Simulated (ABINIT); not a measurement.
**Mo (Im-3m): electron-phonon coupling**

Wanted: the coupling constant λ of Mo (Im-3m) at ambient pressure.

Main program and level: ABINIT 10.8.3; DFT PBE, scalar-relativistic, plane waves, PseudoDojo norm-conserving pseudopotentials.

## Step 1: The starting structure

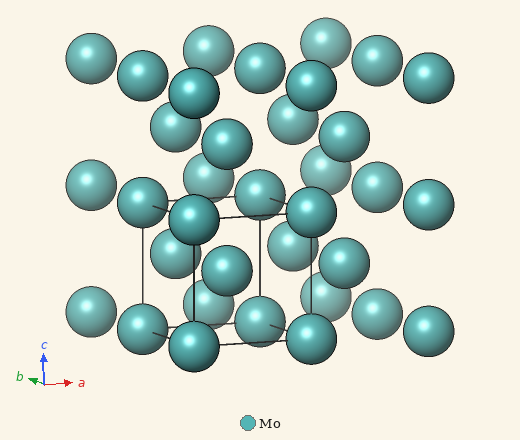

The starting structure, seen slightly off an axis (molybdenum teal). 2×2×2 cells are drawn. This picture shows the conventional cell, with its axes. Some periodic images of atoms are drawn too.

## Step 2: A first look

A first run with smearing and empty bands tells whether the crystal has a gap, which decides between fixed occupations and smearing later on.

The input, probe.abi:

```
# ground state
tolvrs 1.0d-08
prtden 1
prtwf 1

# basis, mesh and filling
ecut 36.0
ngkpt 8 8 8
nshiftk 1
shiftk 0.0 0.0 0.0
istwfk *1
occopt 7
tsmear 0.005
nband 13
nstep 100
diemac 9.0
prtebands 0
prtgsr 0

# cell and atoms
acell 5.149947249 5.149947249 5.149947249
rprim 
    -0.5773502692 0.5773502692 0.5773502692
    0.5773502692 -0.5773502692 0.5773502692
    0.5773502692 0.5773502692 -0.5773502692
ntypat 1
znucl 42
natom 1
typat 1
xred 
    0.0 0.0 0.0
pp_dirpath "./pseudo"
pseudos "Mo.upf"
```

Started as:

```
> OMP_NUM_THREADS=1 mpirun -n 8 abinit probe.abi > probe.log
```

Numbers of over 12 decimals in the logs are rounded to 6 here.

probe.abo, the main output file:

```text
[banners, grids, parts of the stress and lines that vanish by symmetry left out]
- input  file    -> probe.abi
- output file    -> probe.abo
- root for input  files -> probei
[...]
Symmetries : space group Im -3 m (#229); Bravais cI (body-center cubic)
[...]
mpw =        1094          nfft =       27000          nkpt =          29
[...]
== DATASET  1 ==================================================================
[...]
cutoff_energies: {ecut:  36.0, pawecutdg:  -1.0, }
[...]
ETOT  1  -70.235672926863    -7.024E+01 1.224E-01 1.016E+02
 ETOT  2  -70.270530204145    -3.486E-02 7.007E-03 3.117E+01
 ETOT  3  -70.277712046980    -7.182E-03 1.444E-02 3.729E-03
 ETOT  4  -70.277715170249    -3.123E-06 6.971E-04 6.747E-05
 ETOT  5  -70.277715185178    -1.493E-08 9.217E-04 1.983E-07
 ETOT  6  -70.277715185209    -3.195E-11 1.326E-04 2.555E-10
 At SCF step    6       vres2   =  2.55E-10 < tolvrs=  1.00E-08 =>converged.
[...]
sigma(1 1)= -1.28347884E-04  sigma(3 2)=  0.00000000E+00
  sigma(2 2)= -1.28347884E-04  sigma(3 1)=  0.00000000E+00
  sigma(3 3)= -1.28347884E-04  sigma(2 1)=  0.00000000E+00
[...]
convergence: {deltae: -3.195E-11, res2:  2.555E-10, residm:  1.326E-04, diffor: null, }
etotal    :  -7.02777152E+01
[...]
sigma(1 1)= -1.28347884E-04  sigma(3 2)=  0.00000000E+00
  sigma(2 2)= -1.28347884E-04  sigma(3 1)=  0.00000000E+00
  sigma(3 3)= -1.28347884E-04  sigma(2 1)=  0.00000000E+00
[...]
- sigma(1 1)= -3.77612512E+00  sigma(3 2)=  0.00000000E+00
- sigma(2 2)= -3.77612512E+00  sigma(3 1)=  0.00000000E+00
- sigma(3 3)= -3.77612512E+00  sigma(2 1)=  0.00000000E+00
[...]
fcart     -0.0000000000E+00 -0.0000000000E+00 -0.0000000000E+00
           strten     -1.2834788396E-04 -1.2834788396E-04 -1.2834788396E-04
================================================================================

[key lines of the parts left out:]
pressure_GPa:   3.7761E+00
```

It took 2.7 s on 8 MPI ranks of Arm Neoverse V2, shared host; 21 s of CPU time.

Read from the output:

```yaml
volume_per_atom: 15.58 Å³
pressure: 3.776 GPa
gap_on_the_k_mesh: 0 eV
```

No gap opens on this mesh, so smearing is kept; the printed pressure holds the stress of the finite basis too.

## Step 3: Relaxation

The harmonic expansion needs vanishing forces, and a free crystal bears no stress, so cell and atoms are brought to rest. Stress is more sensitive to the basis than forces are: the last 3 Ha under the cutoff are smoothed with ecutsm, and the cutoff is raised above that of the later runs.

The input, relax.abi:

```
# relaxation
ionmov 2
optcell 2
dilatmx 1.08
ntime 40
tolmxf 1.0d-05
tolvrs 1.0d-14
prtwf 0
prtden 0
chksymtnons 0

# basis, mesh and filling
ecut 44.0
ecutsm 3.0
ngkpt 12 12 12
nshiftk 1
shiftk 0.0 0.0 0.0
istwfk *1
occopt 7
tsmear 0.01
nband 13
nstep 100
diemac 1000000.0
prtebands 0
prtgsr 0

# cell and atoms
acell 5.149947249 5.149947249 5.149947249
rprim 
    -0.5773502692 0.5773502692 0.5773502692
    0.5773502692 -0.5773502692 0.5773502692
    0.5773502692 0.5773502692 -0.5773502692
ntypat 1
znucl 42
natom 1
typat 1
xred 
    0.0 0.0 0.0
pp_dirpath "./pseudo"
pseudos "Mo.upf"
```

Started as:

```
> OMP_NUM_THREADS=1 mpirun -n 8 abinit relax.abi > relax.log
```

relax.abo, the main output file:

```text
[banners, grids, parts of the stress and lines that vanish by symmetry left out]
- input  file    -> relax.abi
- output file    -> relax.abo
- root for input  files -> relaxi
[...]
Symmetries : space group Im -3 m (#229); Bravais cI (body-center cubic)
[...]
mpw =        1878          nfft =       46656          nkpt =          72
[...]
== DATASET  1 ==================================================================
[...]
cutoff_energies: {ecut:  44.0, pawecutdg:  -1.0, }
[...]
ETOT  1  -70.235083522758    -7.024E+01 1.894E-01 1.669E+02
 ETOT  2  -70.274634982503    -3.955E-02 2.433E-02 3.565E+01
 ETOT  3  -70.279311839931    -4.677E-03 4.921E-03 4.668E-03
 ETOT  4  -70.279313245540    -1.406E-06 2.815E-03 8.945E-05
 ETOT  5  -70.279313255929    -1.039E-08 1.699E-03 4.029E-07
[...]
At SCF step    8       vres2   =  2.38E-15 < tolvrs=  1.00E-14 =>converged.
[...]
sigma(1 1)= -1.26455377E-04  sigma(3 2)=  0.00000000E+00
  sigma(2 2)= -1.26455377E-04  sigma(3 1)=  0.00000000E+00
  sigma(3 3)= -1.26455377E-04  sigma(2 1)=  0.00000000E+00
[...]
convergence: {deltae: -9.948E-14, res2:  2.377E-15, residm:  5.733E-04, diffor: null, }
etotal    :  -7.02793133E+01
[...]
ETOT  1  -70.278920423565    -7.028E+01 2.224E-04 3.893E+00
[...]
At SCF step    8       vres2   =  3.22E-16 < tolvrs=  1.00E-14 =>converged.
[...]
sigma(1 1)= -2.19595793E-05  sigma(3 2)=  0.00000000E+00
  sigma(2 2)= -2.19595793E-05  sigma(3 1)=  0.00000000E+00
  sigma(3 3)= -2.19595793E-05  sigma(2 1)=  0.00000000E+00
[...]
convergence: {deltae: -1.918E-12, res2:  3.216E-16, residm:  2.420E-06, diffor: null, }
etotal    :  -7.02794018E+01
[...]
ETOT  1  -70.279382583024    -7.028E+01 2.994E-06 1.774E-01
[...]
At SCF step    7       vres2   =  1.25E-15 < tolvrs=  1.00E-14 =>converged.
[...]
sigma(1 1)= -3.92294555E-07  sigma(3 2)=  0.00000000E+00
  sigma(2 2)= -3.92294555E-07  sigma(3 1)=  0.00000000E+00
  sigma(3 3)= -3.92294555E-07  sigma(2 1)=  0.00000000E+00
[...]
convergence: {deltae: -2.970E-12, res2:  1.248E-15, residm:  1.422E-07, diffor: null, }
etotal    :  -7.02794046E+01
[...]
ETOT  1  -70.279404626939    -7.028E+01 2.468E-07 5.901E-05
[...]
ETOT  5  -70.279404634281     4.974E-13 4.009E-08 1.296E-13
 ETOT  6  -70.279404634282    -1.407E-12 2.706E-08 5.388E-16
 At SCF step    6       vres2   =  5.39E-16 < tolvrs=  1.00E-14 =>converged.
[...]
sigma(1 1)= -1.25066606E-09  sigma(3 2)=  0.00000000E+00
  sigma(2 2)= -1.25066606E-09  sigma(3 1)=  0.00000000E+00
  sigma(3 3)= -1.25066606E-09  sigma(2 1)=  0.00000000E+00
[...]
convergence: {deltae: -1.407E-12, res2:  5.388E-16, residm:  2.706E-08, diffor: null, }
etotal    :  -7.02794046E+01
[...]
At Broyd/MD step   4, gradients are converged :
[...]
sigma(1 1)= -1.25066606E-09  sigma(3 2)=  0.00000000E+00
  sigma(2 2)= -1.25066606E-09  sigma(3 1)=  0.00000000E+00
  sigma(3 3)= -1.25066606E-09  sigma(2 1)=  0.00000000E+00
[...]
- sigma(1 1)= -3.67958659E-05  sigma(3 2)=  0.00000000E+00
- sigma(2 2)= -3.67958660E-05  sigma(3 1)=  0.00000000E+00
- sigma(3 3)= -3.67958658E-05  sigma(2 1)=  0.00000000E+00
[...]
fcart     -0.0000000000E+00 -0.0000000000E+00 -0.0000000000E+00
           strten     -1.2506660603E-09 -1.2506660638E-09 -1.2506660568E-09
================================================================================

[key lines of the parts left out:]
pressure_GPa:   3.6796E-05
Total energy (etotal) [Ha]= -7.02794046342824E+01
```

Wall time 20 s (8 MPI ranks).

Step by step:

```
step  energy less that of the first step (eV)  largest force (eV/Å)  volume (Å³)
   1                                   0.0000                0.0000        15.58
   2                                  -0.0024                0.0000        15.76
   3                                  -0.0025                0.0000        15.80
   4                                  -0.0025                0.0000        15.80
```

```csv
"conventional cell, symmetrised",before,after,change
a (Å),3.147,3.161,+0.5 %
b (Å),3.147,3.161,+0.5 %
c (Å),3.147,3.161,+0.5 %
volume (Å³/atom),15.58,15.80,+1.4 %
```

The relaxed structure:

```xyz
1
Lattice="-1.5807 1.5807 1.5807 1.5807 -1.5807 1.5807 1.5807 1.5807 -1.5807" Properties=species:S:1:pos:R:3 pbc="T T T"
Mo    0.0000    0.0000    0.0000
```

This step gave:

```
volume per atom : 15.80 Å³
pressure        : 3.68e-5 GPa
```

The volume changes by +1.4 % in this run and stands +1.4 % from the first cell.

## Step 4: Ground state

First-order wavefunctions inherit every error of the ground state, hence the very tight tolvrs. Smearing stays on, as the first look found no gap above 0.3 eV.

The input, gs.abi:

```
# ground state
tolvrs 1.0d-16
prtden 1
prtwf 1

# basis, mesh and filling
ecut 36.0
ngkpt 12 12 12
nshiftk 1
shiftk 0.0 0.0 0.0
istwfk *1
occopt 7
tsmear 0.01
nband 13
nstep 100
diemac 1000000.0
prtebands 0
prtgsr 0

# cell and atoms
acell 5.173722897 5.173722897 5.173722897
rprim 
    -0.5773502692 0.5773502692 0.5773502692
    0.5773502692 -0.5773502692 0.5773502692
    0.5773502692 0.5773502692 -0.5773502692
ntypat 1
znucl 42
natom 1
typat 1
xred 
    0.0 0.0 0.0
pp_dirpath "./pseudo"
pseudos "Mo.upf"
```

Started as:

```
> OMP_NUM_THREADS=1 mpirun -n 8 abinit gs.abi > gs.log
```

gs.abo, the main output file:

```text
[banners, grids, parts of the stress and lines that vanish by symmetry left out]
- input  file    -> gs.abi
- output file    -> gs.abo
- root for input  files -> gsi
[...]
Symmetries : space group Im -3 m (#229); Bravais cI (body-center cubic)
[...]
mpw =        1144          nfft =       27000          nkpt =          72
[...]
== DATASET  1 ==================================================================
[...]
cutoff_energies: {ecut:  36.0, pawecutdg:  -1.0, }
[...]
ETOT  1  -70.234266396583    -7.023E+01 1.480E-01 1.016E+02
 ETOT  2  -70.273901157445    -3.963E-02 2.074E-01 2.341E+01
 ETOT  3  -70.279266967940    -5.366E-03 1.213E-02 2.797E-03
 ETOT  4  -70.279269127103    -2.159E-06 1.454E-03 9.515E-05
 ETOT  5  -70.279269147462    -2.036E-08 8.601E-04 3.334E-07
 ETOT  6  -70.279269147526    -6.447E-11 5.595E-04 2.421E-10
 ETOT  7  -70.279269147525     8.811E-13 3.115E-04 9.676E-12
 ETOT  8  -70.279269147523     2.260E-12 2.589E-04 8.764E-16
 ETOT  9  -70.279269147525    -2.373E-12 1.612E-04 1.522E-17
 At SCF step    9       vres2   =  1.52E-17 < tolvrs=  1.00E-16 =>converged.
[...]
sigma(1 1)=  1.93204530E-05  sigma(3 2)=  0.00000000E+00
  sigma(2 2)=  1.93204530E-05  sigma(3 1)=  0.00000000E+00
  sigma(3 3)=  1.93204530E-05  sigma(2 1)=  0.00000000E+00
[...]
convergence: {deltae: -2.373E-12, res2:  1.522E-17, residm:  1.612E-04, diffor: null, }
etotal    :  -7.02792691E+01
[...]
sigma(1 1)=  1.93204530E-05  sigma(3 2)=  0.00000000E+00
  sigma(2 2)=  1.93204530E-05  sigma(3 1)=  0.00000000E+00
  sigma(3 3)=  1.93204530E-05  sigma(2 1)=  0.00000000E+00
[...]
- sigma(1 1)=  5.68427352E-01  sigma(3 2)=  0.00000000E+00
- sigma(2 2)=  5.68427352E-01  sigma(3 1)=  0.00000000E+00
- sigma(3 3)=  5.68427352E-01  sigma(2 1)=  0.00000000E+00
[...]
fcart     -0.0000000000E+00 -0.0000000000E+00 -0.0000000000E+00
           strten      1.9320452981E-05  1.9320452981E-05  1.9320452981E-05
================================================================================

[key lines of the parts left out:]
pressure_GPa:  -5.6843E-01
```

It took 5.1 s on 8 MPI ranks.

Numbers from this step:

* pressure: -0.5684 GPa

The cell stands at -0.57 GPa: the relaxation ran with a smoothed and higher cutoff, and the difference is a stress of the finite basis.

(Continued in part 2 of 5.)

[Host names and launcher messages were left out of these logs when they were recorded.]

[Logs are printed without paths, hosts, clocks, repeated set-up lines and the standing remarks that a program may print on its own settings, such as how far it seeks lower states.]

[Hosts, paths, dates, database ids (printed as entryN), source tags and the programs' standing remarks are cut or masked in the printed files.]
